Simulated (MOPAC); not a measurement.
# PM6-ORG run of C2H3I (vinyl iodide)

Aim: the adiabatic ionisation energy of C2H3I (vinyl iodide) at PM6-ORG, from 2 runs. 

The results are computed with MOPAC 23.2.5.

15 further runs of the same task are left out: 15 set aside as unsound or not needed.

**Measured values to compare with.**

From Active Thermochemical Tables, for the gas at 298.15 K: heat of formation 31.2 kcal/mol.

The runs below are set against these values where they give the same quantity.

## 1. The molecule

C2H3I: 6 atoms, total charge 0, spin state singlet. SMILES: `C=CI`. All atoms were displaced at random from a relaxed shape. The run starts from this shape.

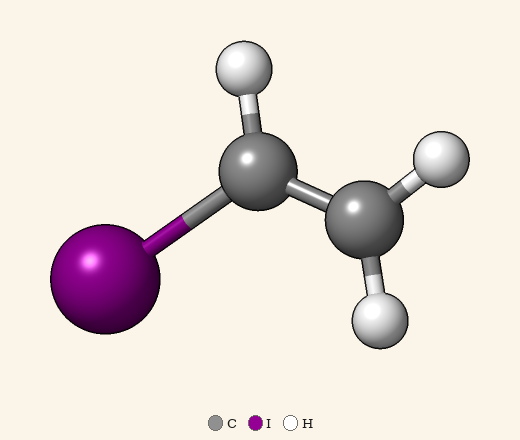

Viewed from a chosen angle; carbon grey, iodine purple, hydrogen white.

## 2. A geometry optimisation at PM6-ORG

Input file run.mop:

```
GRADIENTS BONDS CYCLES=300 DISP GNORM=0.02 PM6-ORG AUX(PRECISION=9) THREADS=1

C=CI
C     -0.620596     0.085628    -0.469962
C      0.388505     0.152737     0.394951
I      1.843423    -1.300992     0.595964
H     -0.774675    -0.760517    -1.120951
H     -1.355157     0.866113    -0.525172
H      0.517703     0.992202     1.088800
```

Launch:

```sh
mopac run.mop
```

run.out:

```text
MOPAC v23.2.5
PM6-ORG CALCULATION RESULTS
[...]
 *  GNORM      - EXIT WHEN GRADIENT NORM DROPS BELOW 0.020
[...]
           Empirical Formula: C2 H3 I  =     6 atoms
      MOLECULAR POINT GROUP   :   Cs
[...]
 CYCLE:     1 TIME:   0.008 TIME LEFT:  2.00D  GRAD.:    27.267 HEAT:  31.72034
[...]
 CYCLE:    23 TIME:   0.000 TIME LEFT:  2.00D  GRAD.:     0.016 HEAT:  31.19761
[...]
     SCF FIELD WAS ACHIEVED
[...]
                              SUM =         31.19675 KCAL/MOL = FINAL HEAT OF FORMATION
          TOTAL ENERGY            =       -528.52273 EV
          ELECTRONIC ENERGY       =      -1258.98559 EV
          CORE-CORE REPULSION     =        730.46286 EV
          COSMO AREA              =        106.11 SQUARE ANGSTROMS
          COSMO VOLUME            =         92.30 CUBIC ANGSTROMS
          GRADIENT NORM           =          0.01570          =       0.00641 PER ATOM
          IONIZATION POTENTIAL    =          9.222787 EV
          HOMO LUMO ENERGIES (EV) =         -9.223  0.149
          NO. OF FILLED LEVELS    =          9
          MOLECULAR WEIGHT        =        153.9502         POINT GROUP:  Cs
[...]
                             CARTESIAN COORDINATES
   1    C       -0.639633441     0.089493982    -0.471741153
   2    C        0.365666109     0.171005353     0.392725502
   3    I        1.859713183    -1.311774425     0.602110364
   4    H       -0.800789014    -0.737395287    -1.156134792
   5    H       -1.378116043     0.883329667    -0.533941700
   6    H        0.528545108     0.996443219     1.077609801
           Empirical Formula: C2 H3 I  =     6 atoms
      MOLECULAR POINT GROUP   :   Cs
[...]
              NET ATOMIC CHARGES AND DIPOLE CONTRIBUTIONS
  ATOM NO.   TYPE          CHARGE      No. of ELECS.   s-Pop       p-Pop       d-Pop
    1          C          -0.061256        4.0613     1.02982     3.03144
    2          C          -0.084001        4.0840     1.03524     3.04876
    3          I          -0.103572        7.1036     1.87738     5.18161     0.04458
    4          H           0.078955        0.9210     0.92104
    5          H           0.070855        0.9291     0.92914
    6          H           0.099019        0.9010     0.90098
 DIPOLE           X         Y         Z       TOTAL
 POINT-CHG.    -1.406     1.052    -0.427     1.807
 HYBRID         0.169    -0.157     0.030     0.233
 SUM           -1.237     0.895    -0.396     1.577
[...]
 * JOB ENDED NORMALLY *
[...]
```

Wall time 0.08 s (1 thread of Arm Neoverse N1, shared host).

Step by step:

```csv
step,energy from the first frame kept (eV),largest force (eV/Å)
0,0.0000,0.7720
1,-0.0033,2.5852
2,-0.0047,1.3020
3,-0.0154,0.6761
4,-0.0183,0.9750
5,-0.0206,0.2124
6,-0.0213,0.1199
7,-0.0217,0.2381
8,-0.0219,0.1067
9,-0.0222,0.0566
10,-0.0224,0.0731
11,-0.0226,0.0455
12,-0.0226,0.0121
13,-0.0226,0.0095
14,-0.0226,0.0078
15,-0.0226,0.0066
16,-0.0227,0.0078
17,-0.0227,0.0043
18,-0.0227,0.0017
19,-0.0227,0.0012
20,-0.0227,0.0010
21,-0.0227,0.0007
22,-0.0227,0.0004
```

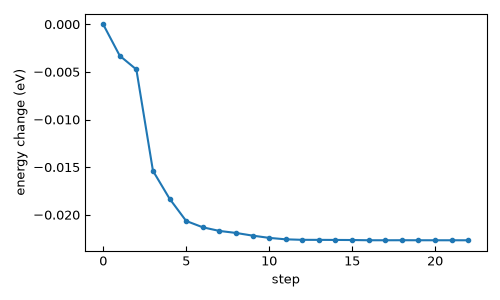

Energy along the run.

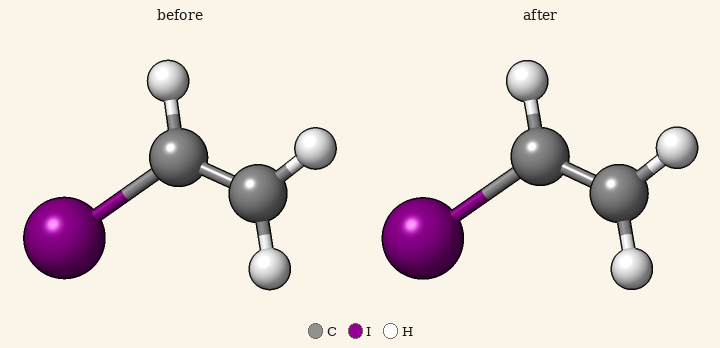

Before and after, at one scale.

After the run. Bond lengths: C1–C2 1.328 Å, C2–I3 2.115 Å, C1–H4 1.085 Å, C1–H5 1.086 Å, C2–H6 1.085 Å. Angles: C1–C2–I3 123.8°, C1–C2–H6 124.8°, I3–C2–H6 111.4°, C2–C1–H4 124.7°, C2–C1–H5 120.5°, H4–C1–H5 114.8°.

## 3. The doublet cation: a geometry optimisation at PM6-ORG

Input file job.mop:

```
PM6-ORG DOUBLET DISP GNORM=0.05 CHARGE=1 CYCLES=300 AUX(PRECISION=6) THREADS=1
C2H3I charge 1

C     -0.639633 1     0.089494 1    -0.471741 1
C      0.365666 1     0.171005 1     0.392726 1
I      1.859713 1    -1.311774 1     0.602110 1
H     -0.800789 1    -0.737395 1    -1.156135 1
H     -1.378116 1     0.883330 1    -0.533942 1
H      0.528545 1     0.996443 1     1.077610 1
```

Launch:

```sh
mopac job.mop
```

job.out:

```text
MOPAC v23.2.5
PM6-ORG CALCULATION RESULTS
[...]
 *  GNORM      - EXIT WHEN GRADIENT NORM DROPS BELOW 0.050
[...]
           Empirical Formula: C2 H3 I  =     6 atoms
      MOLECULAR POINT GROUP   :   Cs
[...]
 CYCLE:     1 TIME:   0.008 TIME LEFT:  2.00D  GRAD.:    25.319 HEAT:  237.5275
[...]
 CYCLE:    19 TIME:   0.000 TIME LEFT:  2.00D  GRAD.:     0.045 HEAT:  237.2463
[...]
     SCF FIELD WAS ACHIEVED
[...]
                              SUM =        237.24625 KCAL/MOL = FINAL HEAT OF FORMATION
          TOTAL ENERGY            =       -519.58676 EV
          ELECTRONIC ENERGY       =      -1247.62783 EV
          CORE-CORE REPULSION     =        728.04108 EV
          COSMO AREA              =        106.31 SQUARE ANGSTROMS
          COSMO VOLUME            =         92.61 CUBIC ANGSTROMS
          GRADIENT NORM           =          0.04535          =       0.01851 PER ATOM
          IONIZATION POTENTIAL    =         15.272738 EV
          ALPHA SOMO LUMO (EV)    =        -16.413 -5.879
          BETA  SOMO LUMO (EV)    =        -15.273 -8.644
          NO. OF ALPHA ELECTRONS  =          9
          NO. OF BETA  ELECTRONS  =          8
          MOLECULAR WEIGHT        =        153.9502         POINT GROUP:  Cs
[...]
                             CARTESIAN COORDINATES
   1    C       -0.636614828     0.078298504    -0.476856224
   2    C        0.366785032     0.185495355     0.403445434
   3    I        1.856354243    -1.311752577     0.599383159
   4    H       -0.795542576    -0.754771408    -1.162935796
   5    H       -1.380167967     0.880987119    -0.538005247
   6    H        0.548757044     1.004547788     1.099725616
           Empirical Formula: C2 H3 I  =     6 atoms
      MOLECULAR POINT GROUP   :   Cs
[...]
              NET ATOMIC CHARGES AND DIPOLE CONTRIBUTIONS
  ATOM NO.   TYPE          CHARGE      No. of ELECS.   s-Pop       p-Pop       d-Pop
    1          C           0.086259        3.9137     1.05410     2.85964
    2          C          -0.090667        4.0907     1.05130     3.03936
    3          I           0.639464        6.3605     1.90111     4.40363     0.05579
    4          H           0.102834        0.8972     0.89717
    5          H           0.116201        0.8838     0.88380
    6          H           0.145909        0.8541     0.85409
 DIPOLE           X         Y         Z       TOTAL
 POINT-CHG.    -2.698     1.805    -0.963     3.386
 HYBRID         0.549    -0.484     0.117     0.741
 SUM           -2.150     1.321    -0.846     2.661
[...]
                    (S**2)  =    0.827363
[...]
 * JOB ENDED NORMALLY *
[...]
```

Wall time 0.1 s (1 thread of Arm Neoverse N1, shared host).

Step by step:

```csv
step,energy from the first frame kept (eV),largest force (eV/Å)
0,0.0000,0.7374
1,-0.0038,0.5988
2,-0.0102,0.1698
3,-0.0111,0.1551
4,-0.0116,0.0672
5,-0.0118,0.0415
6,-0.0120,0.0483
7,-0.0121,0.0319
8,-0.0121,0.0198
9,-0.0121,0.0130
10,-0.0122,0.0094
11,-0.0122,0.0093
12,-0.0122,0.0080
13,-0.0122,0.0091
14,-0.0122,0.0060
15,-0.0122,0.0032
16,-0.0122,0.0024
17,-0.0122,0.0014
18,-0.0122,0.0010
```

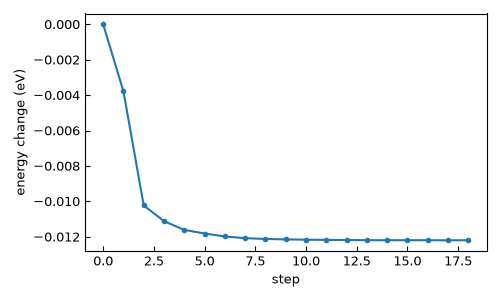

Energy along the run.

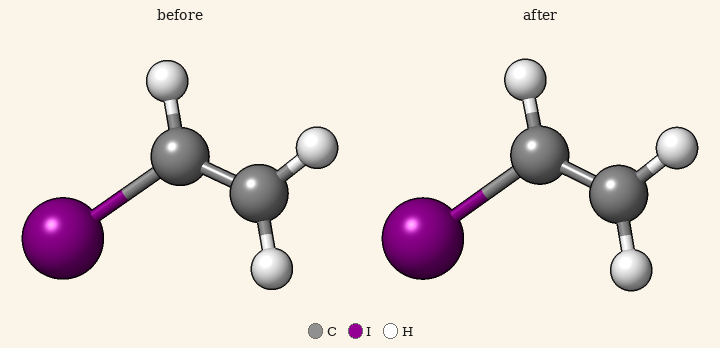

Before and after, at one scale.

After the run. Bond lengths: C1–C2 1.339 Å, C2–I3 2.121 Å, C1–H4 1.091 Å, C1–H5 1.096 Å, C2–H6 1.090 Å. Angles: C1–C2–I3 122.0°, C1–C2–H6 127.2°, I3–C2–H6 110.7°, C2–C1–H4 125.7°, C2–C1–H5 119.1°, H4–C1–H5 115.2°.

## 4. Summary of results

Level: PM6-ORG.

| quantity | value |
| --- | --- |
| run 1, PM6-ORG: total energy at the end | -19.42285 Eh |
| run 1, PM6-ORG: dipole moment | 1.58 D |
| run 1, PM6-ORG: HOMO energy | -9.22 eV |
| run 1, PM6-ORG: LUMO energy | 0.15 eV |
| run 1, PM6-ORG: HOMO–LUMO gap | 9.37 eV |
| run 1, PM6-ORG: dispersion energy | -39.07 kJ/mol |
| run 1, PM6-ORG: heat of formation | 31.2 kcal/mol |
| doublet cation: total energy at the end | -19.09446 Eh |
| doublet cation: HOMO energy (over α and β) | -15.27 eV |
| doublet cation: LUMO energy (over α and β) | -8.64 eV |
| doublet cation: dispersion energy | -38.68 kJ/mol |
| doublet cation: heat of formation | 237.2 kcal/mol |
| doublet cation: ⟨S²⟩ | 0.827 |
| adiabatic ionisation energy (to the doublet cation, no zero-point term) | 8.935 eV |

What this shows: The adiabatic ionisation energy (to the doublet cation, no zero-point term) is 8.94 eV (206 kcal/mol). The optimisation (run 1, PM6-ORG) took 22 steps and changed the energy by -0.023 eV. The measured heat of formation at 298 K is 31.2 kcal/mol (Active Thermochemical Tables); the method is off by -0.0 kcal/mol. The optimisation (doublet cation) took 18 steps and changed the energy by -0.012 eV.
